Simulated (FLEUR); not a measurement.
# How all numerical settings together moves the magnetism of MnAs

Two starts of MnAs are run at each rung of all numerical settings together. Which rung is enough?

Calculated with FLEUR MaX-R8.1; PBE; all-electron FLAPW, Dirac cores, scalar-relativistic bands.

The database entry behind the starting cell differs from later determinations by our own check (0.1 to 0.3 % short, probably kX units), so it need not match the best structure at ambient conditions.

## (1) Starting point

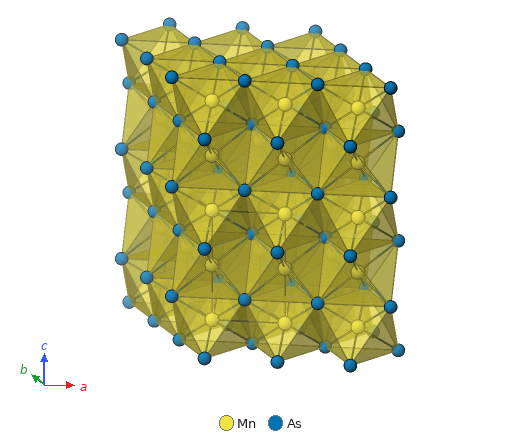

The starting structure, seen slightly off an axis (manganese yellow, arsenic blue). 2×2×2 cells are drawn. Some periodic images of atoms are drawn too.

Structure file:

```
Mn As
1.0
     3.71000    0.00000    0.00000
    -1.85500    3.21295    0.00000
     0.00000    0.00000    5.69100
Mn As
2 2
Direct
  0.00000 0.00000 0.00000
  0.00000 0.00000 0.50000
  0.33333 0.66667 0.25000
  0.66667 0.33333 0.75000
```

## (2) Rung 1 (Kmax 2.34 1/bohr, mesh 4×4×2), start ferro ++

Kmax, the angular cutoffs and the mesh rise along the ladder, not all at every rung.

inpgen writes inp.xml from crystal.txt; cutoffs, mixing, functional, smearing and local orbitals are then set in the file. The k list default-1 (kpts.xml, not shown) is a Γ-centred 4×4×2 mesh; where the ranks do not divide the number of points, some are split in two of half the weight.

inp.xml reads:

```
<?xml version="1.0" encoding="UTF-8" standalone="no"?>
<fleurInput fleurInputVersion="0.39">
   <comment>
      MnAs
   </comment>
   <calculationSetup>
      <cutoffs Kmax="2.34" Gmax="7.0" GmaxXC="7.0" numbands="0"/>
      <scfLoop itmax="90" minDistance="0.00002" maxIterBroyd="15" imix="Anderson" alpha="0.05" precondParam="0.0" spinf="2.0" sdNocoIR="T"/>
      <coreElectrons ctail="T" frcor="F" kcrel="0" coretail_lmax="0"/>
      <xcFunctional name="pbe" relativisticCorrections="F"/>
      <magnetism jspins="2"/>
      <soc l_soc="F" theta="0.0" phi="0.0" spav="F"/>
      <expertModes spex="0" secvar="F"/>
      <geometryOptimization l_f="F" forcealpha="1.0" forcemix="BFGS" epsdisp="0.00001" epsforce="0.00001"/>
      <ldaU l_linMix="F" mixParam="0.05" spinf="1.0"/>
   </calculationSetup>
   <cell>
      <bzIntegration valenceElectrons="60.0" mode="hist" fermiSmearingEnergy="0.00293995">
         <kPointListSelection listName="default-1"/>
         <xi:include xmlns:xi="http://www.w3.org/2001/XInclude" href="kpts.xml"> </xi:include>
      </bzIntegration>
      <xi:include xmlns:xi="http://www.w3.org/2001/XInclude" href="sym.xml"> </xi:include>
      <bulkLattice scale="1.0">
         <bravaisMatrix>
            <row-1>    7.0108839222282047     0.0000000000188973     0.0000000000000000</row-1>
            <row-2>   -3.5054419611141023     6.0716035796279417     0.0000000000000000</row-2>
            <row-3>    0.0000000000000000     0.0000000000000000    10.7544313750985996</row-3>
         </bravaisMatrix>
      </bulkLattice>
   </cell>
   <atomSpecies>
      <species name="Manganese 3.501" element="Mn" atomicNumber="25">
         <mtSphere radius="2.37" gridPoints="783" logIncrement="0.016"/>
         <atomicCutoffs lmax="6" lnonsphr="4"/>
         <electronConfig flipSpins="F">
            <coreConfig>(1s1/2) (2s1/2) (2p1/2) (2p3/2)</coreConfig>
            <valenceConfig>(3s1/2) (3p1/2) (3p3/2) (4s1/2) (3d3/2) (3d5/2)</valenceConfig>
            <stateOccupation state="(3d3/2)" spinUp="1.2505" spinDown="0.7495"/>
            <stateOccupation state="(3d5/2)" spinUp="3.0" spinDown="0.0"/>
         </electronConfig>
         <energyParameters s="4" p="4" d="3" f="4"/>
         <lo type="SCLO" l="0" n="3" eDeriv="0"/>
         <lo type="SCLO" l="1" n="3" eDeriv="0"/>
      </species>
      <species name="Arsenic (As)" element="As" atomicNumber="33">
         <mtSphere radius="2.37" gridPoints="783" logIncrement="0.016"/>
         <atomicCutoffs lmax="6" lnonsphr="4"/>
         <electronConfig flipSpins="F">
            <coreConfig>(1s1/2) (2s1/2) (2p1/2) (2p3/2) (3s1/2) (3p1/2) (3p3/2)</coreConfig>
            <valenceConfig>(4s1/2) (3d3/2) (3d5/2) (4p1/2) (4p3/2)</valenceConfig>
            <stateOccupation state="(4p1/2)" spinUp="0.500000" spinDown="0.500000"/>
            <stateOccupation state="(4p3/2)" spinUp="1.000000" spinDown="1.000000"/>
         </electronConfig>
         <energyParameters s="4" p="4" d="3" f="4"/>
      </species>
   </atomSpecies>
   <atomGroups>
      <atomGroup species="Manganese 3.501">
         <relPos label="                   1">.0000000000 .0000000000 .0000000000</relPos>
         <relPos label="                   2">.0000000000 .0000000000 1.000/2.000</relPos>
         <force calculate="T" relaxXYZ="TTT"/>
      </atomGroup>
      <atomGroup species="Arsenic (As)">
         <relPos label="                   3">1.000/3.000 -1.000/3.000 1.000/4.000</relPos>
         <relPos label="                   4">-1.000/3.000 1.000/3.000 -1.000/4.000</relPos>
         <force calculate="T" relaxXYZ="TTT"/>
      </atomGroup>
   </atomGroups>
   <output dos="F" band="F" slice="F">
      <bandDOS minEnergy="-.5*Htr" maxEnergy="0.5*Htr" sigma="0.015" storeEVData="T"/>
      <plotting iplot="0" polar="F">
         <plot TwoD="T" vec1="  1.0  0.0  0.0" vec2="  0.0  1.0  0.0" vec3="  0.0  0.0  1.0" zero="  0.0  0.0  0.0" file="plot"/>
      </plotting>
      <moessbauerParams electricFieldGradient="F" isomerShift="F" coreHyperfine="F" valenceHyperfine="F"/>
   </output>
</fleurInput>
```

crystal.txt reads:

```
MnAs
&input film=F cartesian=F /
3.70999999998  0.00000000001  0.00000000000
-1.85499999999  3.21295424802  0.00000000000
0.00000000000  0.00000000000  5.69100000000
1.8897261246
1.0 1.0 1.0

4
25 0.00000000000  0.00000000000  0.00000000000 : 3.501
25 0.00000000000  0.00000000000  0.50000000000 : 3.501
33 0.33333333333  0.66666666667  0.25000000000
33 0.66666666667  0.33333333333  0.75000000000

&kpt div1=4 div2=4 div3=2 gamma=T /
```

Run with:

```console
OMP_NUM_THREADS=1 inpgen -f crystal.txt > inpgen.log  # inp.xml is then edited as shown
OMP_NUM_THREADS=1 mpirun -n 4 fleur_MPI > fleur.log
```

The log of the run:

```text
Welcome to FLEUR        (www.flapw.de)
      MaX-Release 8.1          (www.max-centre.eu)

 ========== k-point set info ==========
 Selected k-point list: default-1
 k-point list type: mesh
 4 x 4 x 2
 Number of k points: 8

 ------------Calculation Setup---------------------------
 Number of MPI-tasks      :            4
 Number of PE/node        :            4
 Number of OMP-threads    :            1
 k-points in parallel     :            4
 pe's per k-point         :            1
 No of k-point loops      :            2
 Eigenvalue solver        :       lapack
 Number of basis functions:          140
 Approximate size of matrices (H+S) per k-point:         0.000 GB
 --------------------------------------------------------
 Iteration:     1   Distance:      16.18472209 me/bohr^3
 Iteration:     2   Distance:      13.31256488 me/bohr^3
 Iteration:     3   Distance:       8.24413628 me/bohr^3
 Iteration:     4   Distance:       5.29974552 me/bohr^3
 Iteration:     5   Distance:       3.99584400 me/bohr^3
 Iteration:     6   Distance:       1.23864496 me/bohr^3
 Iteration:     7   Distance:       1.14424029 me/bohr^3
 Iteration:     8   Distance:       0.68580943 me/bohr^3
 Iteration:     9   Distance:       0.58331318 me/bohr^3
 Iteration:    10   Distance:       0.18616500 me/bohr^3
 Iteration:    11   Distance:       0.10845110 me/bohr^3
 Iteration:    12   Distance:       0.10814754 me/bohr^3
 Iteration:    13   Distance:       0.02015106 me/bohr^3
 Iteration:    14   Distance:       0.00333950 me/bohr^3
 Iteration:    15   Distance:       0.00329214 me/bohr^3
 Iteration:    16   Distance:       0.00282105 me/bohr^3
 Iteration:    17   Distance:       0.00231499 me/bohr^3
 Iteration:    18   Distance:       0.00055522 me/bohr^3
 Iteration:    19   Distance:       0.00029803 me/bohr^3
 Iteration:    20   Distance:       0.00007828 me/bohr^3
 Iteration:    21   Distance:       0.00007085 me/bohr^3
 Iteration:    22   Distance:       0.00002979 me/bohr^3
 Iteration:    23   Distance:       0.00000563 me/bohr^3

 ********************************************************************
 Run finished successfully
 Stop message:
   all done
 ********************************************************************

--- out.xml (last complete iteration) ---
<iteration numberForCurrentRun="   23" overallNumber="   23">
         [... left out ...]
         <bandgap value="0.0344898095" units="eV"/>
         <sumValenceSingleParticleEnergies value="-49.3534379021" units="Htr"/>
         <FermiEnergy value="0.2624308754" units="Htr"/>
         <valenceDensity>
            <mtCharges spin="1">
               <mtCharge atomType="1" total="8.2775779" s="1.1661343" p="3.1497829" d="3.9440514" f="0.0118071"/>
               <mtCharge atomType="2" total="6.5982910" s="0.7227385" p="0.8618154" d="4.9832808" f="0.0166049"/>
            </mtCharges>
            <mtCharges spin="2">
               <mtCharge atomType="1" total="5.4067590" s="1.1273512" p="3.1300106" d="1.1347106" f="0.0104076"/>
               <mtCharge atomType="2" total="6.7454766" s="0.7144160" p="1.0433758" d="4.9764813" f="0.0067066"/>
            </mtCharges>
            <spinDependentCharge spin="1" total="32.9254751" interstitial="3.1737373" mtSpheres="29.7517379"/>
            <spinDependentCharge spin="2" total="27.0745249" interstitial="2.7700536" mtSpheres="24.3044712"/>
            <totalCharge value="60.0000000000"/>
         </valenceDensity>
         [... left out ...]
         <magneticMomentsInMTSpheres units="muBohr">
            <globalMagMoment atomType="1" vec="0.00000   0.00000   2.87082"/>
            <localMagMoment atomType="1" vec="0.00000   0.00000   2.87082"/>
            <globalMagMoment atomType="2" vec="0.00000   0.00000  -0.14718"/>
            <localMagMoment atomType="2" vec="0.00000   0.00000  -0.14718"/>
         </magneticMomentsInMTSpheres>
         [... left out ...]
         <totalEnergy value="    -6838.8611827277" units="Htr">
            <sumOfEigenvalues value="    -3962.4288518062">
               <coreElectrons value="-3913.0754139040"/>
               <valenceElectrons value="-49.3534379021"/>
            </sumOfEigenvalues>
            <densityCoulombPotentialIntegral value="-10578.3035599423"/>
            <densityEffectivePotentialIntegral value="-10931.8551956090"/>
            <chargeDenXCDenIntegral value="-272.0327574267"/>
            <FockExchangeEnergyValence value="0.0000000000"/>
            <FockExchangeEnergyCore value="0.0000000000"/>
         [... left out ...]
            <tkbTimesEntropy value="0.0030172010"/>
            <freeEnergy value="-6838.8641999287"/>
            <extrapolationTo0K value="-6838.8626913282"/>
         </totalEnergy>
         <densityConvergence units="me/bohr^3">
            <chargeDensity spin="1" distance="0.0000032184"/>
            <chargeDensity spin="2" distance="0.0000043058"/>
            <overallChargeDensity distance="0.0000051044"/>
            <spinDensity distance="0.0000056339"/>
         </densityConvergence>
      </iteration>
```

The job ended after 5.5 s (4 MPI ranks of Arm Neoverse V1, shared host; peak memory 0.17 GiB).

Spin moment in the muffin-tin sphere by atom:

| atom | spin moment in the muffin-tin sphere (μB) |
| --- | --- |
| Mn1 | 2.87 |
| Mn2 | 2.87 |
| As3 | -0.15 |
| As4 | -0.15 |

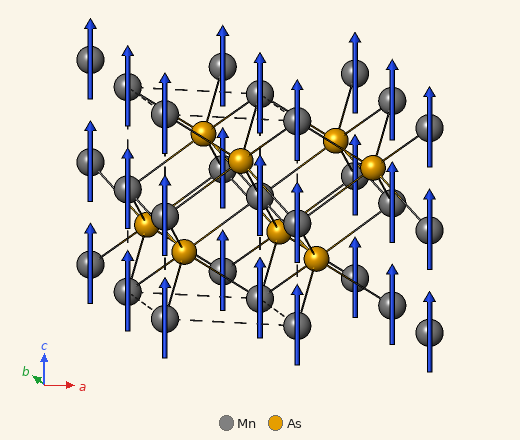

Spin moment in the muffin-tin sphere as arrows, the longest 2.87 μB. Up and down stand for the sign. Arrows give size and sign along the axis of quantisation, drawn up and down the page. Bonds to atoms that aren't drawn are left out. 2×2×1 cells are drawn. Some periodic images of atoms are drawn too.

This step gave:

- free energy: -186094.9752 eV
- program's band gap on this mesh (in a metal only a level spacing): 0.03449 eV
- magnetization: 5.851 μB
- final state: ferromagnetic, with opposed induced moments

After 23 cycles the largest moment stands at 2.87 μB.

## (3) Rung 1 (Kmax 2.34 1/bohr, mesh 4×4×2), start antiferro +-

The second start gives the energy difference between the two end states, the quantity that is followed up the ladder.

inp.xml: that of step 2 with these lines changed.

```diff
@@ -44,2 +44,15 @@
       </species>
+      <species name="Manganese -3.501" element="Mn" atomicNumber="25">
+         <mtSphere radius="2.37" gridPoints="783" logIncrement="0.016"/>
+         <atomicCutoffs lmax="6" lnonsphr="4"/>
+         <electronConfig flipSpins="F">
+            <coreConfig>(1s1/2) (2s1/2) (2p1/2) (2p3/2)</coreConfig>
+            <valenceConfig>(3s1/2) (3p1/2) (3p3/2) (4s1/2) (3d3/2) (3d5/2)</valenceConfig>
+            <stateOccupation state="(3d3/2)" spinUp="0.7495" spinDown="1.2505"/>
+            <stateOccupation state="(3d5/2)" spinUp="0.0" spinDown="3.0"/>
+         </electronConfig>
+         <energyParameters s="4" p="4" d="3" f="4"/>
+         <lo type="SCLO" l="0" n="3" eDeriv="0"/>
+         <lo type="SCLO" l="1" n="3" eDeriv="0"/>
+      </species>
       <species name="Arsenic (As)" element="As" atomicNumber="33">
@@ -59,2 +72,5 @@
          <relPos label="                   1">.0000000000 .0000000000 .0000000000</relPos>
+         <force calculate="T" relaxXYZ="TTT"/>
+      </atomGroup>
+      <atomGroup species="Manganese -3.501">
          <relPos label="                   2">.0000000000 .0000000000 1.000/2.000</relPos>
```

crystal.txt: that of step 2 with these lines changed.

```diff
@@ -10,3 +10,3 @@
 25 0.00000000000  0.00000000000  0.00000000000 : 3.501
-25 0.00000000000  0.00000000000  0.50000000000 : 3.501
+25 0.00000000000  0.00000000000  0.50000000000 : -3.501
 33 0.33333333333  0.66666666667  0.25000000000
```

The log of the run:

```text
[banner, memory and clock lines left out]
Welcome to FLEUR        (www.flapw.de)
      MaX-Release 8.1          (www.max-centre.eu)

 ========== k-point set info ==========
 Selected k-point list: default-1
 k-point list type: mesh
 4 x 4 x 2
 Number of k points: 8

 [... set-up left out ...]
 Iteration:     1   Distance:      15.75419063 me/bohr^3
 Iteration:     2   Distance:      13.13680323 me/bohr^3
 Iteration:     3   Distance:       7.81637317 me/bohr^3
 Iteration:     4   Distance:       6.24333788 me/bohr^3
 Iteration:     5   Distance:       4.71521142 me/bohr^3
 Iteration:     6   Distance:       1.33533869 me/bohr^3
 Iteration:     7   Distance:       1.14589010 me/bohr^3
 Iteration:     8   Distance:       0.85055673 me/bohr^3
[... lines left out ...]
 Iteration:    18   Distance:       0.00051871 me/bohr^3
 Iteration:    19   Distance:       0.00012912 me/bohr^3
 Iteration:    20   Distance:       0.00010557 me/bohr^3
 Iteration:    21   Distance:       0.00002506 me/bohr^3
 Iteration:    22   Distance:       0.00002508 me/bohr^3
 Iteration:    23   Distance:       0.00000575 me/bohr^3

 ********************************************************************
 Run finished successfully
 Stop message:
   all done
 ********************************************************************

--- out.xml (last complete iteration) ---
<iteration numberForCurrentRun="   23" overallNumber="   23">
         [... left out ...]
         <bandgap value="-0.0000000001" units="eV"/>
         <sumValenceSingleParticleEnergies value="-49.2609354487" units="Htr"/>
         <FermiEnergy value="0.2572228734" units="Htr"/>
         [... left out ...]
         <magneticMomentsInMTSpheres units="muBohr">
            <globalMagMoment atomType="1" vec="0.00000   0.00000   2.97181"/>
            <globalMagMoment atomType="2" vec="0.00000   0.00000  -2.97181"/>
            <globalMagMoment atomType="3" vec="0.00000   0.00000   0.00000"/>
         </magneticMomentsInMTSpheres>
         [... left out ...]
         <totalEnergy value="    -6838.8552919885" units="Htr">
            <sumOfEigenvalues value="    -3962.1543068353">
               <coreElectrons value="-3912.8933713867"/>
               <valenceElectrons value="-49.2609354487"/>
            </sumOfEigenvalues>
         [... left out ...]
            <freeEnergy value="-6838.8572152800"/>
            <extrapolationTo0K value="-6838.8562536343"/>
         </totalEnergy>
         <densityConvergence units="me/bohr^3">
            <chargeDensity spin="1" distance="0.0000036741"/>
            <chargeDensity spin="2" distance="0.0000036743"/>
            <overallChargeDensity distance="0.0000057462"/>
            <spinDensity distance="0.0000045805"/>
         </densityConvergence>
      </iteration>
```

The job ended after 6 s (4 MPI ranks; peak memory 0.21 GiB; 24 s of CPU time).

Spin moment in the muffin-tin sphere by atom:

| atom | spin moment in the muffin-tin sphere (μB) |
| --- | --- |
| Mn1 | 2.97 |
| Mn2 | -2.97 |
| As3 | 0.00 |
| As4 | 0.00 |

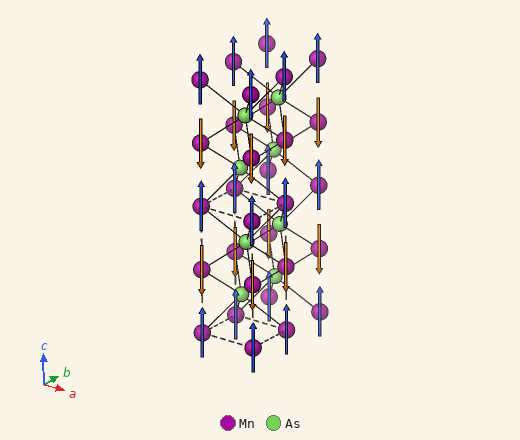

Spin moment in the muffin-tin sphere as arrows, the longest 2.97 μB. Up and down stand for the sign. Arrows give size and sign along the axis of quantisation, drawn up and down the page. The two directions have two colours. Bonds to atoms that aren't drawn are left out. 1×2×2 cells are drawn. Some periodic images of atoms are drawn too.

This step gave:

| Item | Value |
| --- | --- |
| free energy | -186094.7852 eV |
| magnetization | 0 μB |
| final state | antiferromagnetic |

This start lies +95.0 meV a seeded atom from the first; its largest moment is 2.97 μB.

## (4) Rung 2 (Kmax 2.88 1/bohr, mesh 6×6×6), start ferro ++

The k list default-1 (kpts.xml, not shown) is a Γ-centred 6×6×6 mesh.

inp.xml: that of step 3 with these lines changed.

```diff
@@ -6,3 +6,3 @@
    <calculationSetup>
-      <cutoffs Kmax="2.34" Gmax="7.0" GmaxXC="7.0" numbands="0"/>
+      <cutoffs Kmax="2.88" Gmax="8.6" GmaxXC="8.6" numbands="0"/>
       <scfLoop itmax="90" minDistance="0.00002" maxIterBroyd="15" imix="Anderson" alpha="0.05" precondParam="0.0" spinf="2.0" sdNocoIR="T"/>
@@ -33,3 +33,3 @@
          <mtSphere radius="2.37" gridPoints="783" logIncrement="0.016"/>
-         <atomicCutoffs lmax="6" lnonsphr="4"/>
+         <atomicCutoffs lmax="6" lnonsphr="6"/>
          <electronConfig flipSpins="F">
@@ -44,18 +44,5 @@
       </species>
-      <species name="Manganese -3.501" element="Mn" atomicNumber="25">
-         <mtSphere radius="2.37" gridPoints="783" logIncrement="0.016"/>
-         <atomicCutoffs lmax="6" lnonsphr="4"/>
-         <electronConfig flipSpins="F">
-            <coreConfig>(1s1/2) (2s1/2) (2p1/2) (2p3/2)</coreConfig>
-            <valenceConfig>(3s1/2) (3p1/2) (3p3/2) (4s1/2) (3d3/2) (3d5/2)</valenceConfig>
-            <stateOccupation state="(3d3/2)" spinUp="0.7495" spinDown="1.2505"/>
-            <stateOccupation state="(3d5/2)" spinUp="0.0" spinDown="3.0"/>
-         </electronConfig>
-         <energyParameters s="4" p="4" d="3" f="4"/>
-         <lo type="SCLO" l="0" n="3" eDeriv="0"/>
-         <lo type="SCLO" l="1" n="3" eDeriv="0"/>
-      </species>
       <species name="Arsenic (As)" element="As" atomicNumber="33">
          <mtSphere radius="2.37" gridPoints="783" logIncrement="0.016"/>
-         <atomicCutoffs lmax="6" lnonsphr="4"/>
+         <atomicCutoffs lmax="6" lnonsphr="6"/>
          <electronConfig flipSpins="F">
@@ -72,5 +59,2 @@
          <relPos label="                   1">.0000000000 .0000000000 .0000000000</relPos>
-         <force calculate="T" relaxXYZ="TTT"/>
-      </atomGroup>
-      <atomGroup species="Manganese -3.501">
          <relPos label="                   2">.0000000000 .0000000000 1.000/2.000</relPos>
```

crystal.txt: that of step 3 with these lines changed.

```diff
@@ -10,3 +10,3 @@
 25 0.00000000000  0.00000000000  0.00000000000 : 3.501
-25 0.00000000000  0.00000000000  0.50000000000 : -3.501
+25 0.00000000000  0.00000000000  0.50000000000 : 3.501
 33 0.33333333333  0.66666666667  0.25000000000
@@ -14,2 +14,2 @@
 
-&kpt div1=4 div2=4 div3=2 gamma=T /
+&kpt div1=6 div2=6 div3=6 gamma=T /
```

The log of the run:

```text
[banner, memory and clock lines left out]
Welcome to FLEUR        (www.flapw.de)
      MaX-Release 8.1          (www.max-centre.eu)

 ========== k-point set info ==========
 Selected k-point list: default-1
 k-point list type: mesh
 6 x 6 x 6
 Number of k points: 28

 [... set-up left out ...]
 Iteration:     1   Distance:       6.99356352 me/bohr^3
 Iteration:     2   Distance:       6.29257868 me/bohr^3
 Iteration:     3   Distance:       4.81159489 me/bohr^3
 Iteration:     4   Distance:       2.33570223 me/bohr^3
 Iteration:     5   Distance:       2.08757496 me/bohr^3
[...]
<sumOfEigenvalues value="    -3954.5320525597">
               <coreElectrons value="-3908.1613627513"/>
               <valenceElectrons value="-46.3706898084"/>
            </sumOfEigenvalues>
         [... left out ...]
            <freeEnergy value="-6839.4162464168"/>
            <extrapolationTo0K value="-6839.4153896033"/>
         </totalEnergy>
         <densityConvergence units="me/bohr^3">
            <chargeDensity spin="1" distance="0.0000027890"/>
            <chargeDensity spin="2" distance="0.0000041494"/>
            <overallChargeDensity distance="0.0000054704"/>
            <spinDensity distance="0.0000044796"/>
         </densityConvergence>
      </iteration>
```

Wall time 11 s (4 MPI ranks); peak memory 0.18 GiB; 44 s of CPU time.

This step gave:

```yaml
free_energy: -186109.9972 eV
program_s_band_gap_on_this_mesh_in_a_metal_only_a_level_spacing: 0.02120 eV
magnetization: 6.616 μB
final_state: ferromagnetic, with opposed induced moments
largest_moment: 3.358 μB
```

The largest moment moves by +0.49 μB from rung 1, at 2.0 times its CPU time.

(Part 1 of 3 ends here.)

[Logs and program files are shortened in this print: banners, set-up blocks, solver, clock and traceback lines can be left out without a mark of their own.]

[Logs are printed without paths, hosts, clocks, repeated set-up lines and the standing remarks that a program may print on its own settings, such as how far it seeks lower states.]

[Hosts, paths, dates, database ids (printed as entryN), source tags and the programs' standing remarks are cut or masked in the printed files.]

[Where a cell is said to come from a database of computed structures, the database is the Materials Project.]
